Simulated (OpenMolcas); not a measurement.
# TM/ANO-R2 (sfX2C) run of SeO2 (selenium dioxide)

Aim: the vertical ionisation energy of SeO2 (selenium dioxide) at TM/ANO-R2 (sfX2C), from 2 runs. 

The results are computed with OpenMolcas 26.06.

**The experiment to reproduce.**

NIST CCCBDB quotes, for the gas: dipole moment 2.62 D.

The runs below are set against these values where they give the same quantity.

## (1) The system as given

SeO2 has 3 atoms, charge 0, and is taken as a singlet. As SMILES, `O=[Se]=O`. The shape is that of a PBE0-D4/def2-TZVP optimisation.

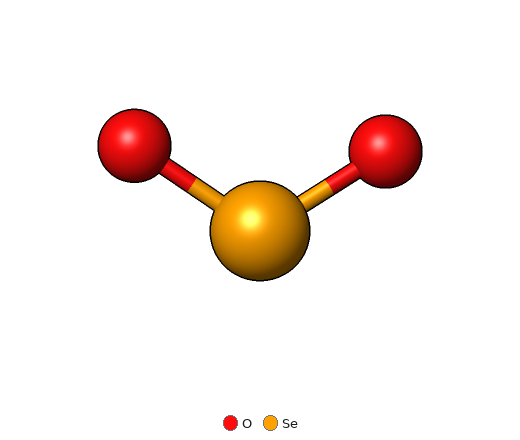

The structure, seen from a chosen angle (oxygen red, selenium orange).

## (2) Energy and forces at TM/ANO-R2 (sfX2C)

job.inp

```
&GATEWAY
COORD
3
bohr
O      0.85037676    -2.44031673     0.17922163
Se    -0.97487191    -0.12793446    -0.49372874
O      0.12449516     2.56827008     0.31452602
BASIS=ANO-R2
GROUP=NoSym
&SEWARD
&SCF
KSDFT=2
1.0 MGGA_X_TM
1.0 MGGA_C_TM
PRORBITALS=1 1
&ALASKA
```

Started as:

```
$ export MOLCAS_MEM=1860
$ pymolcas job.inp > job.log
```

Output (excerpt; [...] marks lines left out):

```text
--- Start Module: gateway ---
[...]
--- Stop Module: gateway /rc=_RC_ALL_IS_WELL_ ---
[...]
      Basis functions          140
[...]
--- Start Module: scf ---
[...]
       Convergence after  15 Iterations
[...]
::    Total KS-DFT energy                           -2579.8597690300
[...]
      Total spin, S                                     0.0000000000
[...]
      Total electronic charge=   50.000000
      Total            charge=   -0.000000
[...]
      Dipole Moment (debye):
      Origin of the operator (angstrom)=   -0.2947   -0.0387   -0.1492
                   X= -2.3737E+00               Y= -3.1150E-01               Z= -1.2022E+00           Total=  2.6790E+00
      Quadrupole Moment (debye*angstrom):
[...]
--- Stop Module: scf /rc=_RC_ALL_IS_WELL_ ---
[...]
--- Start Module: alaska ---
[...]
 *              Molecular gradients               *
 **************************************************
  Irreducible representation: a
 ------------------------------------------------------------------------------------------
                              X                       Y                       Z
 ------------------------------------------------------------------------------------------
  O1               -1.30241883646462E-02    1.69289454246488E-02   -4.75963169838955E-03
  SE2               2.07499419593091E-02    2.73024871810446E-03    1.05097410875850E-02
  O3               -7.72575359464867E-03   -1.96591941427400E-02   -5.75010938916698E-03
 ------------------------------------------------------------------------------------------
--- Stop Module: alaska /rc=_RC_ALL_IS_WELL_ ---
[...]
```

Run time: 1.9 min. Hardware: 1 thread of Arm Neoverse V2, shared host; peak memory 1.1 GiB.

## (3) The doublet cation at the same level

job.input

```
&GATEWAY
  COORD
  3
  bohr
  O      0.85037676    -2.44031673     0.17922163
  Se    -0.97487191    -0.12793446    -0.49372874
  O      0.12449516     2.56827008     0.31452602
  BASIS=ANO-R2
  GROUP=NoSym

&SEWARD

&SCF
  UHF
  CHARGE=1
  SPIN=2
  KSDFT=2
  1.0 MGGA_X_TM
  1.0 MGGA_C_TM
  PRORBITALS=1 1

&ALASKA
```

Started as:

```
$ export MOLCAS_MEM=1860
$ pymolcas job.input > job.log
```

Output (excerpt; [...] marks lines left out):

```text
--- Start Module: gateway ---
[...]
--- Stop Module: gateway /rc=_RC_ALL_IS_WELL_ ---
[...]
      Basis functions          140
[...]
--- Start Module: scf ---
[...]
       Convergence after  43 Iterations
[...]
::    Total KS-DFT energy                           -2579.4435737829
[...]
      Total spin, S                                     0.5047988772
[...]
      Total electronic charge=   49.000000
      Total            charge=    1.000000
[...]
      Dipole Moment (debye):
      Origin of the operator (angstrom)=   -0.2947   -0.0387   -0.1492
                   X= -1.3445E+00               Y= -1.7650E-01               Z= -6.8096E-01           Total=  1.5174E+00
      Center of Charge (angstrom)
[...]
--- Stop Module: scf /rc=_RC_ALL_IS_WELL_ ---
[...]
--- Start Module: alaska ---
[...]
 *              Molecular gradients               *
 **************************************************
  Irreducible representation: a
 ------------------------------------------------------------------------------------------
                              X                       Y                       Z
 ------------------------------------------------------------------------------------------
  O1               -1.84374579663746E-02    4.31816128865243E-02   -4.84428984765373E-03
  SE2               2.39054090292683E-02    3.14029347644329E-03    1.21074620537982E-02
  O3               -5.46795106292031E-03   -4.63219063629126E-02   -7.26317220616934E-03
 ------------------------------------------------------------------------------------------
--- Stop Module: alaska /rc=_RC_ALL_IS_WELL_ ---
[...]
```

Wall time 3.3 min (1 thread of Arm Neoverse V2, shared host); peak memory 1.1 GiB.

## (4) What came out

At TM/ANO-R2 (sfX2C):

| quantity | value |
| --- | --- |
| singlet SeO2: total energy | -2579.85977 Eh |
| singlet SeO2: dipole moment | 2.68 D |
| singlet SeO2: HOMO energy | -7.60 eV |
| singlet SeO2: LUMO energy | -4.70 eV |
| singlet SeO2: HOMO–LUMO gap | 2.90 eV |
| singlet SeO2: largest force on an atom | 1.204 eV/Å |
| doublet cation: total energy | -2579.44357 Eh |
| doublet cation: HOMO energy (highest over α and β) | -15.88 eV |
| doublet cation: LUMO energy (lowest over α and β) | -15.09 eV |
| doublet cation: ⟨S²⟩ | 0.760 |
| doublet cation: largest force on an atom | 2.427 eV/Å |
| vertical ionisation energy (to the doublet cation) | 11.325 eV |

The vertical ionisation energy comes to 11.33 eV (1093 kJ/mol). The largest force (singlet SeO2) is 1.20 eV/Å: the shape isn't a stationary point for this species at this level. The negative HOMO energy of the first species, 7.60 eV, lies 3.73 eV below that difference. Mulliken charges (singlet SeO2) run from -0.43 on O1 to +0.86 on Se2; they depend strongly on the basis. At TM/ANO-R2: The measured dipole moment is 2.62 D (NIST CCCBDB); the computed value is 0.06 D (2.2 %) too high.
